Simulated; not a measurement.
# O_i in TiO₂ by r²SCAN and HSE06

An O interstitial, placed in a void with 4 neighbours (O_i) in TiO₂ (I4₁/amd), in a supercell of 96 atoms, run with r²SCAN and with HSE06, the first with 2 × 2 × 2 k-points, the second with the zone centre alone. Chemical potentials are those of the pure elements in each functional. For O this is the O-rich limit, where the defect costs the least; other conditions shift all charge states alike. Each panel has its own valence edge at zero. The table lists the levels that lie inside the gap in both.

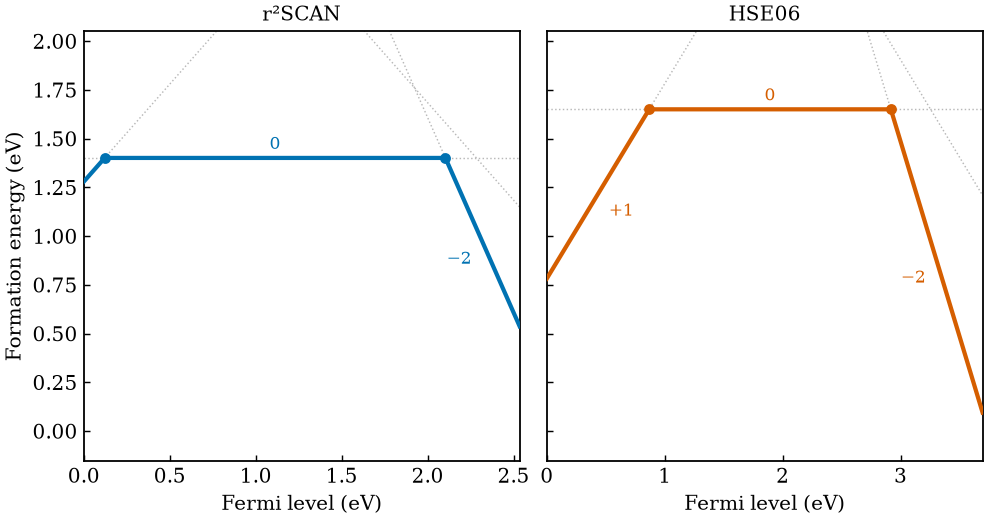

```
level above the valence edge (eV)  r²SCAN  HSE06
                          ε(+1/0)    0.12   0.87
                          ε(0/−2)    2.10   2.92
                              gap    2.54   3.70
```

The gap opens from 2.54 eV in r²SCAN to 3.70 eV in HSE06. Through the gap the lowest state goes +1 → 0 → −2 in both. Of the levels inside both gaps, counted from each one's valence edge, ε(0/−2) moves the most, up by 0.81 eV. Under these conditions the neutral defect costs 1.40 eV in r²SCAN and 1.65 eV in HSE06. The k-points differ too, so differences of a tenth of an eV needn't come from the functional. Charge states from +1 to −2 were run. Only this site was run; in some charge states another one may be lower. Levels within about 0.2 eV of a band edge can't be told from shallow ones in a cell of 96 atoms. Dotted lines continue the other charge states.

Values given without a source come from calculations.

Measured cost of this study's runs, whether or not they are used above, on shared hosts:

| run | level | formula | atoms | charge | k-mesh | cutoff | hardware | runs | wall time |
| --- | --- | --- | --- | --- | --- | --- | --- | --- | --- |
| cell relaxation | r2SCAN | TiO2 | 6 | 0 | 10×10×10 | 500 eV | 1 × NVIDIA GB200 with 32 threads of Arm Neoverse V2 | 1 | 3.3 s |
| relaxation of atoms | r2SCAN | TiO2; Ti32O65 | 24 to 97 | -2 to 0 | 1×1×1 to 2×2×1 | 500 eV | 1 × NVIDIA GB200 with 32 threads of Arm Neoverse V2 | 5 | 2 to 9 s each |
| SCF | r2SCAN | TiO2 | 6 to 96 | 0 | 1×1×1 to 10×10×10 | 500 eV | 1 × NVIDIA GB200 with 32 threads of Arm Neoverse V2 | 2 | 1.8 to 2.3 s each |
| relaxation of atoms | r2SCAN, spin-polarised | Ti32O65 | 97 | -2 to +1 | 1×1×1 | 500 eV | 1 × NVIDIA GB200 with 32 threads of Arm Neoverse V2 | 4 | 13 to 28 s each |
| SCF, from a saved state | r2SCAN | Ti32O65 | 97 | -2 to 0 | 2×2×2 | 500 eV | 1 × NVIDIA GB200 with 32 threads of Arm Neoverse V2 | 2 | 4.1 to 4.2 s each |
| SCF and fields at the nuclei, from a saved state | r2SCAN, spin-polarised | Ti32O65 | 97 | -2 to +1 | 2×2×2 | 500 eV | 1 × NVIDIA GB200 with 32 threads of Arm Neoverse V2 | 4 | 9.9 to 10 s each |
| SCF and bands | r2SCAN | TiO2 | 24 | 0 | 4×4×2 | 500 eV | 1 × NVIDIA GB200 with 32 threads of Arm Neoverse V2 | 1 | 3.4 s |
| place-levels (post-processing) | r2SCAN | Ti32O65 | 97 | 0 | – | – | 32 threads of Arm Neoverse V2 | 1 | 0.4 s |
| relaxation of atoms | HSE06 | Ti32O65; TiO2 | 24 to 97 | -2 to 0 | 1×1×1 to 2×2×1 | 420 eV | 1 × NVIDIA GB200 with 32 threads of Arm Neoverse V2 | 3 | 5.6 to 18 s each |
| relaxation of atoms | HSE06, spin-polarised | Ti32O65 | 97 | -2 to +1 | 1×1×1 | 420 eV | 1 × NVIDIA GB200 with 32 threads of Arm Neoverse V2 | 4 | 25 to 64 s each |
| SCF, from a saved state | HSE06 | Ti32O65 | 97 | -2 to 0 | 1×1×1 | 420 eV | 1 × NVIDIA GB200 with 32 threads of Arm Neoverse V2 | 2 | 5.6 to 5.7 s each |
| SCF and fields at the nuclei, from a saved state | HSE06, spin-polarised | Ti32O65 | 97 | -2 to +1 | 1×1×1 | 420 eV | 1 × NVIDIA GB200 with 32 threads of Arm Neoverse V2 | 4 | 14 to 22 s each |
| SCF and bands | HSE06 | TiO2 | 24 | 0 | 2×2×1 | 420 eV | 1 × NVIDIA GB200 with 32 threads of Arm Neoverse V2 | 1 | 1.9 min |
| place-levels (post-processing) | HSE06 | Ti32O65 | 97 | 0 | – | – | 32 threads of Arm Neoverse V2 | 1 | 0.41 s |

Each time is that of one step. Some steps read the files of earlier runs, which need not all be listed here.
